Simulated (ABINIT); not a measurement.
# Electron bands of HgO

HgO (space group P3₂21, No. 154); a = 3.747 Å and c = 8.899 Å. These bands were taken from a PBEsol calculation by ABINIT (a plane-wave cutoff of 980 eV). Dots are the computed points. Zero is the top of the valence band.

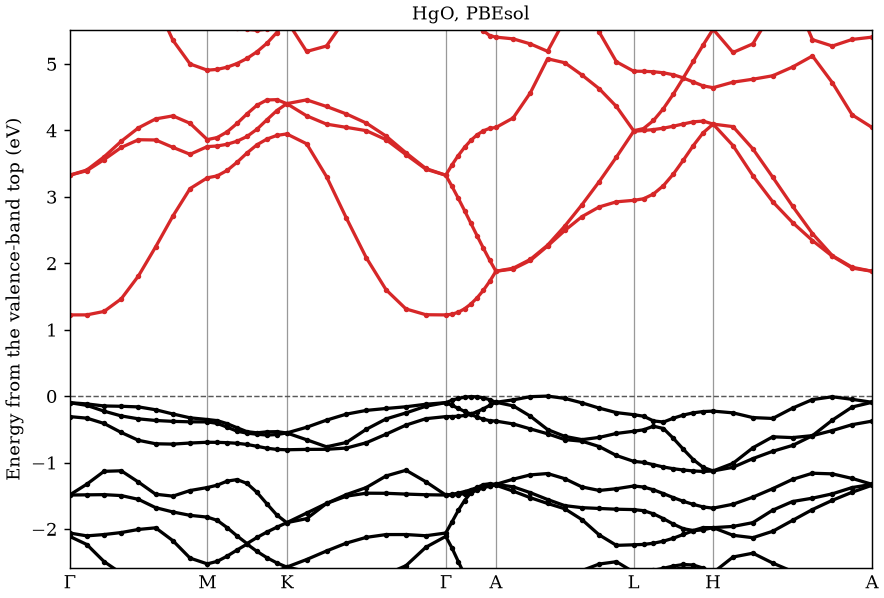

**Where on the path is the highest filled state?** Between A and L (about 37 % of the way from A). Another maximum, between Γ and A (about 50 % of the way from Γ), lies only 8 meV lower.

**Where is the bottom of the conduction band?** At Γ.

**Is the gap on this path direct, and how large is it?** Indirect, 1.22 eV; the smallest vertical gap is 1.30 eV.

Gaps from PBEsol tend to fall short of measured ones, often by a third or more. The run leaves out spin–orbit coupling, which for Hg splits and shifts bands noticeably. Whether HgO takes this structure at room conditions isn't tested here.

Measured cost of this study's runs, whether or not they are used above (ABINIT, PBEsol, HgO, 6 atoms, cutoff 36 Ha), all on 8 MPI ranks of AMD EPYC 7R43 (Zen 3), shared host:

| run | k-mesh | wall time |
| --- | --- | --- |
| SCF | 6×6×4 | 64 s |
| bands | – | 83 s |

Each time is that of one step. Some steps read the files of earlier runs, which need not all be listed here.
